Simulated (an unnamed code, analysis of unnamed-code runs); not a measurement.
# Ni_Mg (0) in a 72-atom cell of MgH2 (P4_2/mnm)

One charge state (0) of a substitutional impurity in MgH2 (P4_2/mnm), run in a cell of 72 host atoms with 1 Mg taken out and 1 Ni put in.

Method: plane-wave PAW DFT, PBEsol+U (4 eV); relaxation and single points of a defect supercell, in the unnamed code.

## (1) Set-up

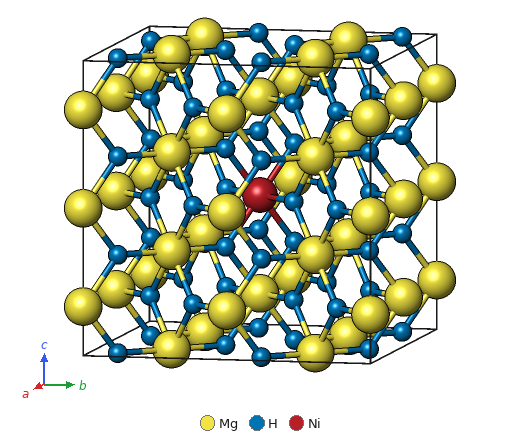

The starting structure, seen slightly off an axis (magnesium yellow, hydrogen blue, nickel red). Some periodic images of atoms are drawn too.

The cell holds 72 atoms: 23 Mg, 48 H and 1 Ni. Its edges and angles: a = 8.954 Å, b = 8.954 Å, c = 9.023 Å, α = 90.0°, β = 90.0°, γ = 90.0°. It derives from MgH2 (space group P4_2/mnm). Nearest the centre at fractional (0.500, 0.500, 0.667): Ni68 at 0.00 Å, H71 at 1.93 Å, H15 at 1.93 Å, H28 at 1.95 Å, H48 at 1.95 Å, H34 at 1.95 Å, H54 at 1.95 Å, Mg62 at 3.01 Å.

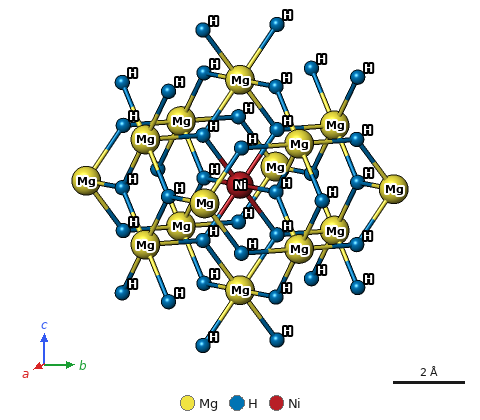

The atoms within 5 Å of the centre.

The host's dielectric constants go in as inputs: (4.16, 4.16, 4.21) for the electrons alone, (11.89, 11.89, 8.50) with the ions, computed on the host (DFPT, PBEsol).

The cell's shortest repeat is 9.0 Å.

## (2) Geometry, PBEsol+U (4 eV)

Each atom starts 0.05 Å or so off its site in a random direction: a symmetric start keeps its symmetry, and would miss off-centre moves and Jahn–Teller distortions. Forces are taken at the zone centre alone.

File q0.relax_smeared/input.yaml:

```yaml
crystal:
  lattice:
    - [8.95437022, 0.0, 0.0]
    - [0.0, 8.95437022, 0.0]
    - [0.0, 0.0, 9.02322211]
  atoms:
    - { symbol: Mg, position: [0.25, 0.25, 0.16666667] }
    - { symbol: Mg, position: [0.0, 0.0, 0.0] }
    - { symbol: H, position: [0.34777188, 0.34777188, 0.0] }
    - { symbol: H, position: [0.40222812, 0.09777188, 0.16666667] }
    - { symbol: H, position: [0.15222812, 0.15222812, 0.0] }
    - { symbol: H, position: [0.09777188, 0.40222812, 0.16666667] }
    - { symbol: Mg, position: [0.25, 0.25, 0.5] }
    - { symbol: Mg, position: [0.0, 0.0, 0.33333333] }
    - { symbol: H, position: [0.34777188, 0.34777188, 0.33333333] }
    - { symbol: H, position: [0.40222812, 0.09777188, 0.5] }
    - { symbol: H, position: [0.15222812, 0.15222812, 0.33333333] }
    - { symbol: H, position: [0.09777188, 0.40222812, 0.5] }
    - { symbol: Mg, position: [0.25, 0.25, 0.83333333] }
    - { symbol: Mg, position: [0.0, 0.0, 0.66666667] }
    - { symbol: H, position: [0.34777188, 0.34777188, 0.66666667] }
    - { symbol: H, position: [0.40222812, 0.09777188, 0.83333333] }
    - { symbol: H, position: [0.15222812, 0.15222812, 0.66666667] }
    - { symbol: H, position: [0.09777188, 0.40222812, 0.83333333] }
    - { symbol: Mg, position: [0.25, 0.75, 0.16666667] }
    - { symbol: Mg, position: [0.0, 0.5, 0.0] }
    - { symbol: H, position: [0.34777188, 0.84777188, 0.0] }
    - { symbol: H, position: [0.40222812, 0.59777188, 0.16666667] }
    - { symbol: H, position: [0.15222812, 0.65222812, 0.0] }
    - { symbol: H, position: [0.09777188, 0.90222812, 0.16666667] }
    - { symbol: Mg, position: [0.25, 0.75, 0.5] }
    - { symbol: Mg, position: [0.0, 0.5, 0.33333333] }
    - { symbol: H, position: [0.34777188, 0.84777188, 0.33333333] }
    - { symbol: H, position: [0.40222812, 0.59777188, 0.5] }
    - { symbol: H, position: [0.15222812, 0.65222812, 0.33333333] }
    - { symbol: H, position: [0.09777188, 0.90222812, 0.5] }
    - { symbol: Mg, position: [0.25, 0.75, 0.83333333] }
    - { symbol: Mg, position: [0.0, 0.5, 0.66666667] }
    - { symbol: H, position: [0.34777188, 0.84777188, 0.66666667] }
    - { symbol: H, position: [0.40222812, 0.59777188, 0.83333333] }
    - { symbol: H, position: [0.15222812, 0.65222812, 0.66666667] }
    - { symbol: H, position: [0.09777188, 0.90222812, 0.83333333] }
    - { symbol: Mg, position: [0.75, 0.25, 0.16666667] }
    - { symbol: Mg, position: [0.5, 0.0, 0.0] }
    - { symbol: H, position: [0.84777188, 0.34777188, 0.0] }
    - { symbol: H, position: [0.90222812, 0.09777188, 0.16666667] }
    - { symbol: H, position: [0.65222812, 0.15222812, 0.0] }
    - { symbol: H, position: [0.59777188, 0.40222812, 0.16666667] }
    - { symbol: Mg, position: [0.75, 0.25, 0.5] }
    - { symbol: Mg, position: [0.5, 0.0, 0.33333333] }
    - { symbol: H, position: [0.84777188, 0.34777188, 0.33333333] }
    - { symbol: H, position: [0.90222812, 0.09777188, 0.5] }
    - { symbol: H, position: [0.65222812, 0.15222812, 0.33333333] }
    - { symbol: H, position: [0.59777188, 0.40222812, 0.5] }
    - { symbol: Mg, position: [0.75, 0.25, 0.83333333] }
    - { symbol: Mg, position: [0.5, 0.0, 0.66666667] }
    - { symbol: H, position: [0.84777188, 0.34777188, 0.66666667] }
    - { symbol: H, position: [0.90222812, 0.09777188, 0.83333333] }
    - { symbol: H, position: [0.65222812, 0.15222812, 0.66666667] }
    - { symbol: H, position: [0.59777188, 0.40222812, 0.83333333] }
    - { symbol: Mg, position: [0.75, 0.75, 0.16666667] }
    - { symbol: Mg, position: [0.5, 0.5, 0.0] }
    - { symbol: H, position: [0.84777188, 0.84777188, 0.0] }
    - { symbol: H, position: [0.90222812, 0.59777188, 0.16666667] }
    - { symbol: H, position: [0.65222812, 0.65222812, 0.0] }
    - { symbol: H, position: [0.59777188, 0.90222812, 0.16666667] }
    - { symbol: Mg, position: [0.75, 0.75, 0.5] }
    - { symbol: Mg, position: [0.5, 0.5, 0.33333333] }
    - { symbol: H, position: [0.84777188, 0.84777188, 0.33333333] }
    - { symbol: H, position: [0.90222812, 0.59777188, 0.5] }
    - { symbol: H, position: [0.65222812, 0.65222812, 0.33333333] }
    - { symbol: H, position: [0.59777188, 0.90222812, 0.5] }
    - { symbol: Mg, position: [0.75, 0.75, 0.83333333] }
    - { symbol: Ni, position: [0.5, 0.5, 0.66666667] }
    - { symbol: H, position: [0.84777188, 0.84777188, 0.66666667] }
    - { symbol: H, position: [0.90222812, 0.59777188, 0.83333333] }
    - { symbol: H, position: [0.65222812, 0.65222812, 0.66666667] }
    - { symbol: H, position: [0.59777188, 0.90222812, 0.83333333] }
  host:
    repeats: [2, 2, 3]
    atoms:
      - { symbol: Mg, position: [0.5, 0.5, 0.5] }
      - { symbol: Mg, position: [0.0, 0.0, 0.0] }
      - { symbol: H, position: [0.69554375, 0.69554375, 0.0] }
      - { symbol: H, position: [0.80445625, 0.19554375, 0.5] }
      - { symbol: H, position: [0.30445625, 0.30445625, 0.0] }
      - { symbol: H, position: [0.19554375, 0.80445625, 0.5] }
basis:
  ecutwfc: 420
  xc_grid: 2
hamiltonian:
  xc: pbesol
  hubbard: { sites: [{ species: Ni, l: d, u_eff: 4.0 }] }
kpoints:
  mp_grid: { grid: [1, 1, 1] }
scf:
  occupations: { method: fermi_dirac, width: 0.01 }
  max_iter: 80
output:
  forces: true
  charged_corrections:
    epsilon: [4.16, 4.16, 4.21]
    static_epsilon: [11.89, 11.89, 8.5]
    defect_position: [0.5, 0.5, 0.666667]
relax:
  f_tol: 0.01
  max_steps: 80
  random_displacement: { amplitude: 0.05, seed: 9594 }
checkpoint:
  write: "../q0.relax_smeared.run"
  compress: false
  write_wavefunctions: true
  write_every: 100000
```

The run is started by

```
$ dft run input.yaml --threads 4 --pin off --max-ram 7536MiB --backend cpu --events-out ev --progress --plain --runs-dir out
```

Numbers of over 12 decimals in the logs are rounded to 6 here.

The program printed:

```text
[... repeated set-up lines and file paths are left out, and long positions are rounded to six places ...]
Mg: projections on atomic orbitals take those of the free atom [He] 2s2 2p6 3s2, of charge +0.00 (hamiltonian.pseudopotentials.projection_atoms); the dataset's partial waves leave at most 2.0e-8 of an orbital's norm unspanned inside its sphere
H: projections on atomic orbitals take those of the free atom 1s1, of charge +0.00 (hamiltonian.pseudopotentials.projection_atoms); the dataset's partial waves leave at most 1.2e-11 of an orbital's norm unspanned inside its sphere
Ni: projections on atomic orbitals take those of the free atom [Ne] 3s2 3p6 3d8 4s2, of charge +0.00 (hamiltonian.pseudopotentials.projection_atoms); the dataset's partial waves leave at most 1.6e-6 of an orbital's norm unspanned inside its sphere
Engine: dft, aarch64-unknown-linux-gnu
Pseudopotentials: kind: paw
Pseudopotential: Mg, paw, valence charge 10, recommended cutoff 420 eV (normal), Mg.paw
Pseudopotential: H, paw, valence charge 1, recommended cutoff 420 eV (normal), H.paw
Pseudopotential: Ni, paw, valence charge 18, recommended cutoff 420 eV (normal), Ni.paw
Functional definition: PBEsol
  exchange = pbesol_x
  correlation = pbesol_c
Crystal: 72 atoms, lattice volume = 723.489 Å³
Basis set: ecut = 420 eV, 14111 PW (Γ), exchange–correlation on 120×120×128 points (8 copies of the dense FFT grid, shifted against one another)
Bands: 220, of which v1, the nominal top of the filled ones, is band 148 counted from 1 (147 counted from 0)
Symmetry: 1 space group operations
k-points: 1
Non-local potential: Mg, projectors of the file, l = 0: 3, l = 1: 2, l = 2: 1
Non-local potential: H, projectors of the file, l = 0: 2, l = 1: 1
Non-local potential: Ni, projectors of the file, l = 0: 3, l = 1: 2, l = 2: 3, l = 3: 1
PAW form: soft (Blöchl's): semilocal exchange-correlation on the pseudo side does not see the compensation charge
PAW frozen core: Mg, regenerated for the run's functional, and the local potential with it (the file was generated under x = pbe(κ = 0.804, μ = 0.219515), c = pbe(β = 0.066725))
PAW frozen core: Ni, regenerated for the run's functional, and the local potential with it (the file was generated under x = pbe(κ = 0.804, μ = 0.219515), c = pbe(β = 0.066725))
PAW one-centre angular grid: Mg, 110 points (default); XC on 64 Gauss nodes
PAW one-centre angular grid: H, 110 points (default); XC on 64 Gauss nodes
PAW one-centre angular grid: Ni, 590 points (default); XC on 64 Gauss nodes
Initial density: superposition of atomic densities (chi_scale 0.1, normalization cell, long waves of neutral atoms under a Hubbard term (reshape's long-wave potential 0.35 eV rms, cloud 1.72 Å wide))
Initial wavefunctions: pseudopotential atomic-orbital guess
Functional: x = pbesol(κ = 0.804, μ = 0.123457), c = pbesol(β = 0.046)
SCF iter   1: F=—  HF=-50551.497505 eV  |F-HF|=—  |Δ(HF+E_count)|=         —  Δρ=8.73e-2  dr2=4.51e1  ethr=3.10e-3  ⟨swp⟩=6.0  Hψ=867  notcnv=0  defer=14
preconditioner: auto → Resta (q_TF=auto, 2.351 Å⁻¹)  ε∞=2.9  [insulator: Δε(μ)=0.054 eV  Ē_g=10.103 eV  σ=0.010 eV  W_gap=0.87  n_scr=170 (ndim 8)  ℏωp=14.1 eV  f_vac=0.000  D(μ)=23.62/eV (n_scr^D=178)  ε∞_Penn≈2.9]
SCF iter   2: F=—  HF=-50547.334804 eV  |F-HF|=—  |Δ(HF+E_count)|=    4.16e0  Δρ=9.09e-2  dr2=4.71e1  ethr=3.10e-3  ⟨swp⟩=3.0  Hψ=462  notcnv=0  defer=67
SCF iter   3: F=—  HF=-50543.740143 eV  |F-HF|=—  |Δ(HF+E_count)|=    3.59e0  Δρ=7.51e-2  dr2=3.13e1  ethr=3.10e-3  ⟨swp⟩=4.0  Hψ=418  notcnv=0  defer=66
SCF iter   4: F=—  HF=-50539.732518 eV  |F-HF|=—  |Δ(HF+E_count)|=    4.01e0  Δρ=1.33e-2  dr2=9.51e-1  ethr=3.10e-3  ⟨swp⟩=2.0  Hψ=406  notcnv=0  defer=67
SCF iter   5: F=—  HF=-50539.604465 eV  |F-HF|=—  |Δ(HF+E_count)|=   1.28e-1  Δρ=8.14e-3  dr2=4.99e-1  ethr=3.21e-4  ⟨swp⟩=2.0  Hψ=382  notcnv=0  defer=67
SCF iter   6: F=—  HF=-50539.547989 eV  |F-HF|=—  |Δ(HF+E_count)|=   5.65e-2  Δρ=1.01e-2  dr2=2.16e-1  ethr=1.68e-4  ⟨swp⟩=5.0  Hψ=298  notcnv=0  defer=64
SCF iter   7: F=—  HF=-50539.548241 eV  |F-HF|=—  |Δ(HF+E_count)|=   2.52e-4  Δρ=2.98e-3  dr2=1.94e-2  ethr=7.30e-5  ⟨swp⟩=4.0  Hψ=320  notcnv=0  defer=64
SCF iter   8: F=—  HF=-50539.554702 eV  |F-HF|=—  |Δ(HF+E_count)|=   6.46e-3  Δρ=4.20e-3  dr2=4.24e-2  ethr=6.56e-6  ⟨swp⟩=4.0  Hψ=318  notcnv=0  defer=64
SCF iter   9: F=—  HF=-50539.553788 eV  |F-HF|=—  |Δ(HF+E_count)|=   9.14e-4  Δρ=8.00e-4  dr2=7.38e-3  ethr=6.56e-6  ⟨swp⟩=4.0  Hψ=320  notcnv=0  defer=64
SCF iter  10: F=—  HF=-50539.552993 eV  |F-HF|=—  |Δ(HF+E_count)|=   7.95e-4  Δρ=2.11e-3  dr2=9.54e-3  ethr=2.49e-6  ⟨swp⟩=2.0  Hψ=290  notcnv=0  defer=64
SCF iter  11: F=—  HF=-50539.552960 eV  |F-HF|=—  |Δ(HF+E_count)|=   3.29e-5  Δρ=1.32e-3  dr2=4.10e-3  ethr=2.49e-6  ⟨swp⟩=2.0  Hψ=307  notcnv=0  defer=64
SCF iter  12: F=—  HF=-50539.552769 eV  |F-HF|=—  |Δ(HF+E_count)|=   1.91e-4  Δρ=1.91e-4  dr2=1.30e-4  ethr=1.39e-6  ⟨swp⟩=2.0  Hψ=307  notcnv=0  defer=64
SCF iter  13: F=—  HF=-50539.552808 eV  |F-HF|=—  |Δ(HF+E_count)|=   3.98e-5  Δρ=1.16e-4  dr2=3.21e-5  ethr=4.38e-8  ⟨swp⟩=2.0  Hψ=304  notcnv=0  defer=64
SCF iter  14: F=—  HF=-50539.552808 eV  |F-HF|=—  |Δ(HF+E_count)|=   4.97e-7  Δρ=4.65e-5  dr2=4.57e-6  ethr=1.08e-8  ⟨swp⟩=2.0  Hψ=304  notcnv=0  defer=64
SCF iter  15: F=-50539.552807 eV  HF=-50539.552808 eV  |F-HF|=8.93e-7  |Δ(HF+E_count)|=   1.05e-7  Δρ=1.44e-5  dr2=9.36e-7  ethr=8.45e-10  ⟨swp⟩=4.0  Hψ=653  notcnv=0
SCF 1 converged in 15 iterations: F = -50539.552807 eV  dr2 = 9.36e-7
  greatest PAW one-centre occupation: 1.002 electrons in one spin orbital (limit 2), on the Ni atom at site 67 (counted from 0), in its partial waves of l = 1
relax step   1: F+E_penalty+E_count = -50539.55280695 eV  Δ(F+E_penalty+E_count) = +0.000e0 eV  max|allowed force component| = 1.553e0 eV/Å  Δτ_max = 0.0000 Å  (15 SCF iters, dr2 threshold 2.50e-6 eV, accepted)
[... the SCF cycles and remarks between the steps are left out from here to the last step ...]
relax step   2: F+E_penalty+E_count = -50540.76545971 eV  Δ(F+E_penalty+E_count) = -1.213e0 eV  max|allowed force component| = 1.178e0 eV/Å  Δτ_max = 0.1949 Å  (7 SCF iters, dr2 threshold 1.00e-4 eV, accepted)
relax step   3: F+E_penalty+E_count = -50541.28247201 eV  Δ(F+E_penalty+E_count) = -5.170e-1 eV  max|allowed force component| = 3.153e-1 eV/Å  Δτ_max = 0.1950 Å  (7 SCF iters, dr2 threshold 8.67e-5 eV, accepted)
relax step   4: F+E_penalty+E_count = -50541.45186291 eV  Δ(F+E_penalty+E_count) = -1.694e-1 eV  max|allowed force component| = 2.114e-1 eV/Å  Δτ_max = 0.1391 Å  (7 SCF iters, dr2 threshold 7.12e-6 eV, accepted)
relax step   5: F+E_penalty+E_count = -50541.53109337 eV  Δ(F+E_penalty+E_count) = -7.923e-2 eV  max|allowed force component| = 3.587e-1 eV/Å  Δτ_max = 0.2000 Å  (8 SCF iters, dr2 threshold 3.20e-6 eV, accepted)
relax step   6: F+E_penalty+E_count = -50541.59310972 eV  Δ(F+E_penalty+E_count) = -6.202e-2 eV  max|allowed force component| = 8.178e-2 eV/Å  Δτ_max = 0.0543 Å  (6 SCF iters, dr2 threshold 5.79e-5 eV, accepted)
relax step   7: F+E_penalty+E_count = -50541.60144855 eV  Δ(F+E_penalty+E_count) = -8.339e-3 eV  max|allowed force component| = 2.953e-2 eV/Å  Δτ_max = 0.0411 Å  (6 SCF iters, dr2 threshold 4.18e-7 eV, accepted)
relax step   8: F+E_penalty+E_count = -50541.60256363 eV  Δ(F+E_penalty+E_count) = -1.115e-3 eV  max|allowed force component| = 1.219e-2 eV/Å  Δτ_max = 0.0090 Å  (6 SCF iters, accepted)
SCF iter   1: F=—  HF=-50541.602644 eV  |F-HF|=—  |Δ(HF+E_count)|=         —  Δρ=1.98e-4  dr2=2.21e-4  ethr=6.36e-7  ⟨swp⟩=5.0  Hψ=414  notcnv=0  defer=68
SCF iter   2: F=—  HF=-50541.602635 eV  |F-HF|=—  |Δ(HF+E_count)|=   9.70e-6  Δρ=1.30e-4  dr2=8.54e-5  ethr=7.46e-8  ⟨swp⟩=2.0  Hψ=275  notcnv=0  defer=68
SCF iter   3: F=—  HF=-50541.602760 eV  |F-HF|=—  |Δ(HF+E_count)|=   1.25e-4  Δρ=2.06e-4  dr2=2.29e-4  ethr=2.88e-8  ⟨swp⟩=2.0  Hψ=301  notcnv=0  defer=68  recentre
SCF iter   4: F=—  HF=-50541.602730 eV  |F-HF|=—  |Δ(HF+E_count)|=   3.01e-5  Δρ=1.27e-5  dr2=1.14e-6  ethr=2.88e-8  ⟨swp⟩=2.0  Hψ=301  notcnv=0  defer=68
SCF iter   5: F=-50541.602730 eV  HF=-50541.602730 eV  |F-HF|=2.68e-8  |Δ(HF+E_count)|=   2.26e-8  Δρ=3.01e-6  dr2=5.74e-8  ethr=3.38e-11  ⟨swp⟩=3.0  Hψ=672  notcnv=0
SCF 9 converged in 5 iterations: F = -50541.602730 eV  dr2 = 5.74e-8
relax step   9: F+E_penalty+E_count = -50541.60272965 eV  Δ(F+E_penalty+E_count) = -1.660e-4 eV  max|allowed force component| = 4.863e-3 eV/Å  Δτ_max = 0.0027 Å  (5 SCF iters, accepted)
NSCF: frozen V_eff on 1 k-points
the band table was solved once a step of the walk had ended and its energy, with any forces and stress, was formed, with the checks that follow a solve (783 applications of the Hamiltonian). They found nothing against the state; [...]
SCF converged after 5 iterations
Free energy (F): -50541.602730 eV
Harris-Foulkes:  -50541.602730 eV  (|F-HF|=2.68e-8)
Internal energy: -50541.602730 eV  (E = F + TS)
E sigma→0 (E₀):  -50541.602730 eV
Fermi energy:    4.200116 eV
--- Per-component energies (eV) ---
  E_band       = -9110.546173
  E_kinetic    = 2690.539784
  E_local      = -45219.674557  (includes V_loc(G=0)·N_el)
  E_nonlocal   = 2909.827305
  E_hartree    = 16608.121197
  E_xc         = -1174.847021
  E_vxc        = -1526.469774  (∫ρ·V_xc dr)
  E_hubbard    = 1.404683  (on-site DFT+U / exact-exchange correction)
  E_vhub       = -15.011505  (the Hubbard potential's part of the band-sum identity)
  E_paw        = -8084.839377  (= ΣΔE_a)
  E_vpaw       = -1165.921447  (= ΣTr[D̂ρ^β])
  E_aug_tail   = -0.059821  (compensation charges beyond the density's cutoff)
  E_ewald      = -18273.626044
  E_core_change = 1.551121  (= ΣΔE_core)
  E_smearing   = -0.000000  (= −TS)
  E_closure    = 0.000000  (closes the sum)
  Σ components = -50541.602730   (vs F -50541.602730, Δ=0.00e0)
--- Forces (eV/Å), atoms counted from 1 ---
  atom   1  Mg     0.00085558     0.00079344     0.00014762
  atom   2  Mg     0.00257559    -0.00189338     0.00067955
  [... 12 atoms left out ...]
  atom  15  H      0.00184010     0.00141765     0.00017588
  [... 12 atoms left out ...]
  atom  28  H     -0.00005880    -0.00018282     0.00114547
  [... 5 atoms left out ...]
  atom  34  H     -0.00438619     0.00486267     0.00367391
  [... 13 atoms left out ...]
  atom  48  H      0.00414953    -0.00416240    -0.00203976
  [... 2 atoms left out ...]
  atom  51  H      0.00134212     0.00029409    -0.00034565
  [... 2 atoms left out ...]
  atom  54  H     -0.00012129     0.00045863     0.00005646
  [... 1 atom left out ...]
  atom  56  Mg     0.00158945    -0.00213403    -0.00052408
  [... 5 atoms left out ...]
  atom  62  Mg    -0.00111334     0.00105023     0.00119690
  [... 5 atoms left out ...]
  atom  68  Ni    -0.00078487    -0.00167715    -0.00208929
  [... 2 atoms left out ...]
  atom  71  H     -0.00093157    -0.00090534    -0.00001887
  [... 1 atom left out ...]
  max |Σ_I F_I| component: 2.32e-5 eV/Å
--- Band table (eV) ---
  k-point 0: bands = ["-98.0513", "-71.4460", "-71.4053", "-71.4051", [... 212 left out ...] "13.7222", "13.7398", "13.8514", "13.8765"]
Occupation matrices written to <dir>
--- Relaxed structure (9 steps of the walk, 9 accepted, 0 SCFs on fresh bases) ---
  F+E_penalty+E_count = -50541.60272965 eV   max|allowed force component| = 4.863e-3 eV/Å
  atoms:
    - { symbol: Mg, position: [0.248936, 0.248685, 0.166626] }
    - { symbol: Mg, position: [-0.002652, 0.002365, -0.000509] }
    [... 12 atoms left out ...]
    - { symbol: H, position: [0.375823, 0.375951, 0.666496] }
    [... 12 atoms left out ...]
    - { symbol: H, position: [0.396837, 0.602985, 0.500200] }
    [... 5 atoms left out ...]
    - { symbol: H, position: [0.414735, 0.585009, 0.792669] }
    [... 13 atoms left out ...]
    - { symbol: H, position: [0.585134, 0.414589, 0.540057] }
    [... 2 atoms left out ...]
    - { symbol: H, position: [0.857851, 0.339446, 0.668340] }
    [... 2 atoms left out ...]
    - { symbol: H, position: [0.603427, 0.396206, 0.833566] }
    [... 1 atom left out ...]
    - { symbol: Mg, position: [0.510564, 0.489131, -0.006575] }
    [... 5 atoms left out ...]
    - { symbol: Mg, position: [0.489555, 0.510193, 0.339714] }
    [... 5 atoms left out ...]
    - { symbol: Ni, position: [0.499602, 0.500154, 0.665977] }
    [... 2 atoms left out ...]
    - { symbol: H, position: [0.623855, 0.623860, 0.666498] }
    [... 1 atom left out ...]
```

Elapsed: 29 s, on 4 threads of Arm Neoverse V2, shared host; peak memory 0.81 GiB; 1.7 min of CPU time.

(Part 1 of 2 ends here.)

[Logs are printed without paths, hosts, clocks, repeated set-up lines and the standing remarks that a program may print on its own settings, such as how far it seeks lower states.]

[Hosts, paths, dates, database ids (printed as entryN), source tags and the programs' standing remarks are cut or masked in the printed files.]

[A defect's name tells the site on which it was built; relaxed atoms can leave that site.]

[For some hosts the program warned that the k-mesh of the response run may be too coarse for force constants and the static dielectric constant; such warnings are not shown here.]
